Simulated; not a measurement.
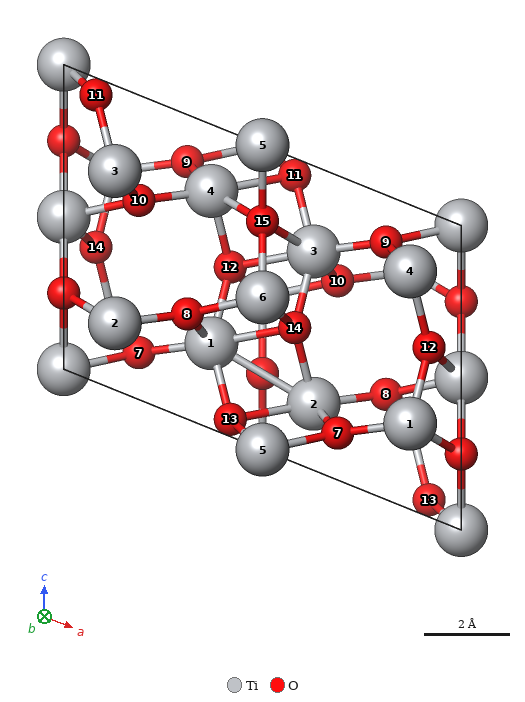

Figure 1. The input geometry (ball-and-stick view of the cell 2 times as large as that of the calculation, set on its symmetry axes, along the b axis; atoms are numbered from 1 in the order of the input). An atom can appear more than once, as a periodic image.

## Single-point calculation of Ti3O5 (part 1 of 2)

The run: single-point calculation of Ti3O5 (16 atoms in the cell). Method and program: DFT r2SCAN, scalar-relativistic, plane waves, PAW, spin-polarised.

The structure derives from an entry of the Crystallography Open Database. It belongs to a series of runs on one base structure; here: the database's cell and atoms. Figures and captions count atoms from 1; the log counts them from 0 in places.

**Input**
```yaml
crystal:
  lattice:
    - [5.0574953971, -2.53695, 0.0]
    - [5.0574953971, 2.53695, 0.0]
    - [-2.6939680182, 0.0, 6.6572780629]
  atoms:
    - { symbol: Ti, position: [0.8588, 0.884, 0.2814], spin: 0.48 }
    - { symbol: Ti, position: [0.116, 0.1412, 0.2186], spin: 0.48 }
    - { symbol: Ti, position: [0.1412, 0.116, 0.7186], spin: 0.48 }
    - { symbol: Ti, position: [0.884, 0.8588, 0.7814], spin: 0.48 }
    - { symbol: Ti, position: [0.5, 0.5, 0.0], spin: 0.56 }
    - { symbol: Ti, position: [0.5, 0.5, 0.5], spin: 0.56 }
    - { symbol: O, position: [0.5244, 0.8536, 0.1542] }
    - { symbol: O, position: [0.1464, 0.4756, 0.3458] }
    - { symbol: O, position: [0.4756, 0.1464, 0.8458] }
    - { symbol: O, position: [0.8536, 0.5244, 0.6542] }
    - { symbol: O, position: [0.9245, 0.2375, 0.9433] }
    - { symbol: O, position: [0.7625, 0.0755, 0.5567] }
    - { symbol: O, position: [0.0755, 0.7625, 0.0567] }
    - { symbol: O, position: [0.2375, 0.9245, 0.4433] }
    - { symbol: O, position: [0.3123, 0.6877, 0.75] }
    - { symbol: O, position: [0.6877, 0.3123, 0.25] }
basis:
  ecutwfc: 500
kpoints:
  mp_grid: { grid: [8, 8, 6] }
hamiltonian:
  xc: r2scan
scf:
  occupations: { method: gaussian, width: 0.1 }
output:
  forces: true
  stress: true
  eigenvalues: true
  populations: true
magnetization:
  spin_polarized: true
```

Hardware: 4 threads of Intel Xeon @ 2.50GHz (Skylake/Cascade Lake), 189 GiB of memory available, shared host.

Launch command:
```bash
dft run input.yaml --threads 4 --pin off --max-ram 10240MiB --backend cpu --events-out ev --progress --plain --runs-dir out
```

**Log**
```
Engine: dft, x86_64-unknown-linux-gnu
Pseudopotentials: kind: paw
Pseudopotential: Ti, paw, valence charge 12, recommended cutoff 500 eV (meta_gga), Ti.paw
Pseudopotential: O, paw, valence charge 6, recommended cutoff 500 eV (meta_gga), O.paw
Functional definition: r2SCAN
  parameter k0 = 0.174
  parameter k1 = 0.065
  parameter a1 = 4.9479
  exchange = r2scan_x(k0 = k0, k1 = k1, a1 = a1)
  correlation = r2scan_c
Crystal: 16 atoms, lattice volume = 170.834 Å³
Basis set: ecut = 500 eV, 4333 PW (Γ), exchange–correlation on 180×180×216 points (64 copies of the dense FFT grid, shifted against one another)
Bands: 84, of which v1, the nominal top of the filled ones, is band 66 counted from 1 (65 counted from 0)
Symmetry: 4 space group operations
Space group: C2/c (ITA 15), of the structure as read, at distance tolerance 5.5e-5 Å
Magnetic group: BNS 15.85 (UNI 92), of the structure as read, at distance tolerance 5.5e-5 Å
k-points: 114 of 384
Non-local potential: Ti, projectors of the file, l = 0: 3, l = 1: 2, l = 2: 3, l = 3: 1
Non-local potential: O, projectors of the file, l = 0: 2, l = 1: 2, l = 2: 1
PAW form: soft (Blöchl's): semilocal exchange-correlation on the pseudo side does not see the compensation charge
PAW frozen core: Ti, regenerated for the run's functional (the file was generated under x = pbe(κ = 0.804, μ = 0.2195149727645171), c = pbe(β = 0.06672455060314922))
PAW frozen core: O, regenerated for the run's functional (the file was generated under x = pbe(κ = 0.804, μ = 0.2195149727645171), c = pbe(β = 0.06672455060314922))
PAW one-centre angular grid: Ti, 590 points (default); XC on 160 Gauss nodes
PAW one-centre angular grid: O, 302 points (default); XC on 160 Gauss nodes
Initial density: superposition of atomic densities (chi_scale 0.1, normalization cell, long waves kept (reshape's long-wave potential 0.01 eV rms))
Starting moments: Σ|m| = 3.04 μB on 6 of 16 sites
Initial wavefunctions: pseudopotential atomic-orbital guess
Functional: x = r2scan, c = r2scan; τ floored in thin density (d = 2e-4 eV/Å³)
SCF iter   1: F=—  HF=-20737.910381 eV  |F-HF|=—  |Δ(HF+E_count)|=         —  Δρ=2.95e-2 (↑2.71e-2 ↓2.95e-2)  dr2=5.65e0  dr2_τ=3.11e-1  dr2_m=4.13e-2  M=2.524 μB ∫|m|=2.805 μB  β_m=1.00  ethr=3.10e-3  ⟨swp⟩=5.2  Hψ=72191  notcnv=0
Mixer restart at iter 1: flushing history
preconditioner: auto → Kerker (q_TF=auto, 2.614 Å⁻¹)  [metal: Δε(μ)=0.001 eV  Ē_g=11.109 eV  σ=0.100 eV  W_gap=0.00  n_scr=48 (ndim 8)  ℏωp=26.0 eV  f_vac=0.000  D(μ)=11.50/eV (n_scr^D=114)]
spin=Collinear: Kerker preconditioning applied to the charge; magnetization (m = ρ↑ − ρ↓) channel mixes plain (no charge-response kernel on spin).
SCF iter   2: F=—  HF=-20737.647505 eV  |F-HF|=—  |Δ(HF+E_count)|=   2.63e-1  Δρ=2.17e-2 (↑2.17e-2 ↓2.07e-2)  dr2=3.22e0  dr2_τ=3.40e-2  dr2_m=1.09e-2  M=2.735 μB ∫|m|=2.975 μB  β_m=0.72  ethr=3.10e-3  ⟨swp⟩=2.0  Hψ=24335  notcnv=0  defer=1496  κ⁻¹=1.0e0(r=1)
SCF iter   3: F=—  HF=-20737.637262 eV  |F-HF|=—  |Δ(HF+E_count)|=   1.02e-2  Δρ=1.45e-2 (↑1.45e-2 ↓1.34e-2)  dr2=1.47e0  dr2_τ=1.49e-2  dr2_m=5.16e-3  M=2.935 μB ∫|m|=3.162 μB  β_m=1.00  ethr=2.44e-3  ⟨swp⟩=2.7  Hψ=27757  notcnv=0  defer=1497  κ⁻¹=1.7e-1(r=2)
SCF iter   4: F=—  HF=-20737.747063 eV  |F-HF|=—  |Δ(HF+E_count)|=   1.10e-1  Δρ=7.53e-3 (↑7.53e-3 ↓7.20e-3)  dr2=5.60e-1  dr2_τ=4.01e-3  dr2_m=5.42e-4  M=3.056 μB ∫|m|=3.309 μB  β_m=1.00  ethr=1.11e-3  ⟨swp⟩=2.0  Hψ=22895  notcnv=0  defer=1481  κ⁻¹=4.6e-2(r=3)
SCF iter   5: F=—  HF=-20737.648628 eV  |F-HF|=—  |Δ(HF+E_count)|=   9.84e-2  Δρ=4.06e-3 (↑3.89e-3 ↓4.06e-3)  dr2=1.10e-1  dr2_τ=1.72e-3  dr2_m=5.37e-4  M=3.166 μB ∫|m|=3.473 μB  β_m=1.00  ethr=4.24e-4  ⟨swp⟩=2.2  Hψ=30434  notcnv=0  defer=1540  κ⁻¹=2.9e-3(r=4)
SCF iter   6: F=—  HF=-20737.686093 eV  |F-HF|=—  |Δ(HF+E_count)|=         —  Δρ=3.40e-3 (↑3.04e-3 ↓3.40e-3)  dr2=5.20e-2  dr2_τ=1.12e-3  dr2_m=1.65e-3  M=3.326 μB ∫|m|=3.648 μB  β_m=1.00  ethr=8.32e-5  ⟨swp⟩=2.0  Hψ=22769  notcnv=0  defer=1571
Mixer restart at iter 6: flushing history
SCF iter   7: F=—  HF=-20737.704904 eV  |F-HF|=—  |Δ(HF+E_count)|=   1.88e-2  Δρ=2.62e-3 (↑2.40e-3 ↓2.62e-3)  dr2=3.73e-2  dr2_τ=6.40e-4  dr2_m=8.08e-4  M=3.404 μB ∫|m|=3.738 μB  β_m=1.00  ethr=3.94e-5  ⟨swp⟩=1.0  Hψ=19152  notcnv=0  defer=1601  κ⁻¹=1.0e0(r=1)
SCF iter   8: F=—  HF=-20737.721294 eV  |F-HF|=—  |Δ(HF+E_count)|=   1.64e-2  Δρ=9.51e-4 (↑9.40e-4 ↓9.51e-4)  dr2=6.35e-3  dr2_τ=5.80e-5  dr2_m=1.45e-4  M=3.709 μB ∫|m|=4.085 μB  β_m=1.00  ethr=2.83e-5  ⟨swp⟩=2.0  Hψ=34613  notcnv=0  defer=1601  κ⁻¹=3.2e-3(r=2)
SCF iter   9: F=—  HF=-20737.723893 eV  |F-HF|=—  |Δ(HF+E_count)|=   2.60e-3  Δρ=5.74e-4 (↑5.74e-4 ↓5.71e-4)  dr2=2.29e-3  dr2_τ=2.41e-5  dr2_m=4.72e-5  M=3.750 μB ∫|m|=4.133 μB  β_m=1.00  ethr=4.81e-6  ⟨swp⟩=2.7  Hψ=35049  notcnv=0  defer=1601  κ⁻¹=1.8e-3(r=3)
SCF iter  10: F=—  HF=-20737.724412 eV  |F-HF|=—  |Δ(HF+E_count)|=   5.19e-4  Δρ=4.59e-4 (↑3.82e-4 ↓4.59e-4)  dr2=6.10e-4  dr2_τ=1.59e-5  dr2_m=9.10e-5  M=3.761 μB ∫|m|=4.150 μB  β_m=1.00  ethr=1.73e-6  ⟨swp⟩=2.6  Hψ=33601  notcnv=0  defer=1601  κ⁻¹=1.8e-3(r=4)
SCF iter  11: F=—  HF=-20737.724695 eV  |F-HF|=—  |Δ(HF+E_count)|=   2.83e-4  Δρ=2.54e-4 (↑2.54e-4 ↓2.41e-4)  dr2=2.00e-4  dr2_τ=4.48e-6  dr2_m=3.18e-5  M=3.739 μB ∫|m|=4.130 μB  β_m=1.00  ethr=4.62e-7  ⟨swp⟩=2.0  Hψ=31202  notcnv=0  defer=1601  κ⁻¹=6.3e-4(r=5)
SCF iter  12: F=—  HF=-20737.724756 eV  |F-HF|=—  |Δ(HF+E_count)|=   6.09e-5  Δρ=1.43e-4 (↑1.43e-4 ↓1.38e-4)  dr2=8.31e-5  dr2_τ=1.37e-6  dr2_m=5.41e-6  M=3.728 μB ∫|m|=4.118 μB  β_m=1.00  ethr=1.51e-7  ⟨swp⟩=2.0  Hψ=32666  notcnv=0  defer=1601  κ⁻¹=4.0e-4(r=6)
SCF iter  13: F=—  HF=-20737.724767 eV  |F-HF|=—  |Δ(HF+E_count)|=   1.02e-5  Δρ=8.21e-5 (↑8.21e-5 ↓6.18e-5)  dr2=1.42e-5  dr2_τ=3.16e-7  dr2_m=1.15e-6  M=3.718 μB ∫|m|=4.104 μB  β_m=1.00  ethr=6.29e-8  ⟨swp⟩=2.0  Hψ=33950  notcnv=0  defer=1601  κ⁻¹=4.0e-5(r=7)
SCF iter  14: F=—  HF=-20737.724794 eV  |F-HF|=—  |Δ(HF+E_count)|=   2.79e-5  Δρ=5.15e-5 (↑5.15e-5 ↓3.81e-5)  dr2=6.33e-6  dr2_τ=1.08e-7  dr2_m=3.09e-7  M=3.722 μB ∫|m|=4.109 μB  β_m=1.00  ethr=1.08e-8  ⟨swp⟩=2.0  Hψ=33669  notcnv=0  defer=1601  κ⁻¹=1.1e-5(r=8)
SCF iter  15: F=—  HF=-20737.724804 eV  |F-HF|=—  |Δ(HF+E_count)|=   9.97e-6  Δρ=2.45e-5 (↑2.45e-5 ↓2.09e-5)  dr2=1.73e-6  dr2_τ=2.39e-8  dr2_m=4.49e-8  M=3.725 μB ∫|m|=4.111 μB  β_m=1.00  ethr=4.80e-9  ⟨swp⟩=2.0  Hψ=34294  notcnv=0  defer=1601  κ⁻¹=4.3e-6(r=8)
SCF iter  16: F=—  HF=-20737.724806 eV  |F-HF|=—  |Δ(HF+E_count)|=   1.55e-6  Δρ=1.21e-5 (↑1.21e-5 ↓1.07e-5)  dr2=4.36e-7  dr2_τ=6.68e-9  dr2_m=1.39e-8  M=3.725 μB ∫|m|=4.111 μB  β_m=1.00  ethr=1.31e-9  ⟨swp⟩=2.0  Hψ=33129  notcnv=0  defer=1601  κ⁻¹=5.2e-5(r=8)
SCF iter  17: F=—  HF=-20737.724806 eV  |F-HF|=—  |Δ(HF+E_count)|=   2.30e-7  Δρ=6.08e-6 (↑6.08e-6 ↓5.52e-6)  dr2=1.08e-7  dr2_τ=2.49e-9  dr2_m=8.40e-9  M=3.725 μB ∫|m|=4.111 μB  β_m=1.00  ethr=3.30e-10  ⟨swp⟩=2.0  Hψ=33602  notcnv=0  defer=1601  κ⁻¹=1.8e-5(r=8)
SCF iter  18: F=—  HF=-20737.724806 eV  |F-HF|=—  |Δ(HF+E_count)|=   1.73e-7  Δρ=3.89e-6 (↑3.89e-6 ↓3.36e-6)  dr2=4.63e-8  dr2_τ=1.04e-9  dr2_m=5.86e-9  M=3.725 μB ∫|m|=4.111 μB  β_m=1.00  ethr=8.15e-11  ⟨swp⟩=2.0  Hψ=34077  notcnv=0  defer=1601  κ⁻¹=2.8e-5(r=8)
SCF iter  19: F=—  HF=-20737.724806 eV  |F-HF|=—  |Δ(HF+E_count)|=   4.66e-8  Δρ=2.13e-6 (↑2.08e-6 ↓2.13e-6)  dr2=1.61e-8  dr2_τ=3.35e-10  dr2_m=1.27e-9  M=3.725 μB ∫|m|=4.110 μB  β_m=1.00  ethr=3.51e-11  ⟨swp⟩=2.0  Hψ=32504  notcnv=0  defer=1601  κ⁻¹=2.4e-5(r=8)
SCF iter  20: F=-20737.724806 eV  HF=-20737.724806 eV  |F-HF|=7.05e-9  |Δ(HF+E_count)|=   4.16e-8  Δρ=1.93e-6 (↑1.93e-6 ↓1.24e-6)  dr2=1.61e-8  dr2_τ=2.09e-10  dr2_m=1.00e-9  M=3.724 μB ∫|m|=4.110 μB  ethr=1.22e-11  ⟨swp⟩=8.1  Hψ=71676  notcnv=0
SCF 1 converged in 20 iterations: F = -20737.724806 eV  dr2 = 1.61e-8
  greatest PAW one-centre occupation: 1.001 electrons in one spin orbital (limit 2), on the Ti atom at site 4 (counted from 0), in its partial waves of l = 1
```

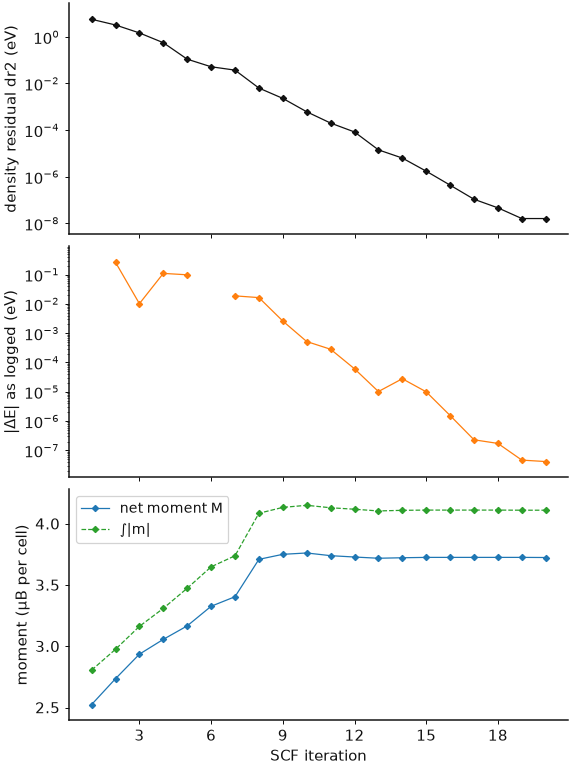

Figure 2. Convergence of the self-consistent field: density residual dr2, size of the energy change and magnetic moment against the SCF iteration. The residual falls almost steadily, with no more than small rises. The net moment goes from 2.5 to 3.7 μB per cell.

```
this state was not tested for a lower state beside it, because the mixer in use, unlike msr1, does not test its closes by its own steps (another_mixer; see scf.mixing.algorithm and scf.lower_state_search)
SCF converged after 20 iterations
Magnetization: 3.7244 μB (67.8622 up, 64.1378 down)
Absolute magnetization: 4.1108 μB (∫|ρ↑−ρ↓|, with the PAW one-centre terms)
Spin contamination: 0.0278 ħ² per cell (⟨S²⟩ above its minimum at these occupations)
Per-site moments (μB) at R_I (Å): [(0.40776842266507163, 0.7792637176903177), (0.4077684226650714, 0.7792637176903172), (0.4077684226650715, 0.7792637176903173), (0.4077684226650716, 0.7792637176903177), (0.48620324057724695, 0.823998262297163), (0.4862032405772466, 0.823998262297163), (-0.025072756781377957, 0.7792637176903177), (-0.025072756781378013, 0.7792637176903172), (-0.025072756781377818, 0.7792637176903173), (-0.02507275678137798, 0.7792637176903177), (-0.007075651111068135, 0.8208392470491574), (-0.007075651111067956, 0.8208392470491574), (-0.007075651111068015, 0.8208392470491576), (-0.007075651111067986, 0.8208392470491574), (-0.008640781415111634, 0.8383560441922611), (-0.00864078141511154, 0.8383560441922613)]
Free energy (F): -20737.724806 eV
Harris-Foulkes:  -20737.724806 eV  (|F-HF|=7.05e-9)
Internal energy: -20737.678357 eV  (E = F + TS)
E sigma→0 (E₀):  -20737.701582 eV
```

Run time: the r2SCAN single point behind this (16 atoms in its input) took 7.1 min (wall time) on 4 threads of Intel Xeon at 2.5 GHz (Skylake/Cascade Lake). The machine was shared, and the program was a development build.
